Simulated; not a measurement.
Consider GdSi2, space group P6/mmm.

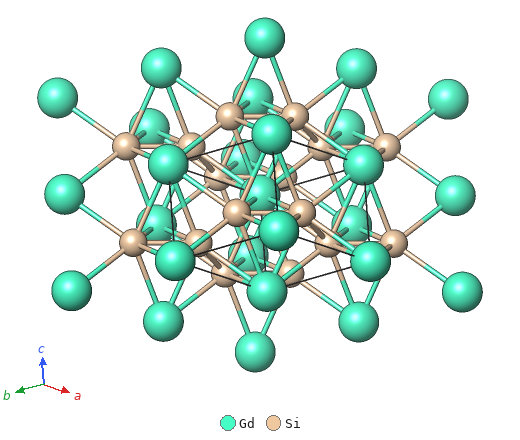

The structure (gadolinium teal, silicon light orange). 2×2×2 cells are drawn. Some periodic images of atoms are drawn too.

Symmetry: P6/mmm, No. 191, hexagonal system. The conventional cell has a = 4.059 Å, b = 4.059 Å, c = 4.071 Å, α = 90.00°, β = 90.00°, γ = 120.00°. Nearest to Gd lie 12 Si at 3.10 Å. Si has 3 Si at 2.34 Å and 6 Gd at 3.10 Å nearest. Farther neighbours are not listed.

```xyz
3
Lattice="4.0593 0.0000 0.0000 -2.0297 3.5155 0.0000 0.0000 0.0000 4.0715" Properties=species:S:1:pos:R:3 pbc="T T T"
Gd    0.0000    0.0000    0.0000
Si    2.0297    1.1718    2.0357
Si    0.0000    2.3436    2.0357
```

Computed with an electronic-structure code: PBE; plane-wave spin-polarised DFT, collinear, default PAW files, self-consistent single point. Run with cutoff 420 eV, 12×12×12 k-mesh, Fermi-Dirac occupations, smearing width 0.05 eV, initial order ferro +, supercell matrix ([1, 0, 0], [0, 1, 0], [0, 0, 1]), start orbitals atoms, starting moments 7 0 0 μB. The run is spin-polarised. Functional: PBE. The cell is a computed entry of a database, at its computed volume; whether it is the phase that this substance takes at low temperature was not checked, so the results belong to this structure alone. Without a U the 4f levels lie too near the Fermi level, which distorts moments, couplings and any orbital moment. The 4f shell is half filled, so it carries no orbital moment to first order.

**Question.** What does the calculation give for the site moment?

By Hund's rule a half-filled 4f shell holds seven parallel spins, so Gd carries about 7 μB. The site moments add up to 6.78 μB, near the cell's 6.73 μB; the space between the atoms is polarised against them. Symmetry leaves 2 kinds of site among the 3 atoms, and equivalent atoms carry values of equal size. Of the site moment by atom, the largest in size is 6.86 μB, on Gd1.

Site moment by atom:

```csv
atom,site moment (μB)
Gd1,6.86
Si2,-0.04
Si3,-0.04
```

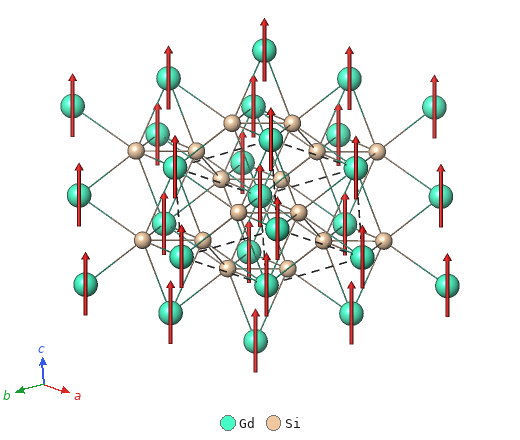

Site moment as arrows, the longest 6.86 μB. Up and down stand for the sign. Arrows give size and sign along the axis of quantisation, drawn up and down the page. 2×2×2 cells are drawn.

The run (SCF, PBE, spin-polarised, GdSi2, 3 atoms, k-mesh 12×12×12, cutoff 420 eV) took 13 s on 2 threads of Arm Neoverse V1, shared host.

[Logs and program files are shortened in this print: banners, set-up blocks, solver, clock and traceback lines can be left out without a mark of their own.]

[Logs are printed without paths, hosts, clocks, repeated set-up lines and the standing remarks that a program may print on its own settings, such as how far it seeks lower states.]

[Hosts, paths, dates, database ids (printed as entryN), source tags and the programs' standing remarks are cut or masked in the printed files.]

[Where a cell is said to come from a database of computed structures, the database is the Materials Project.]
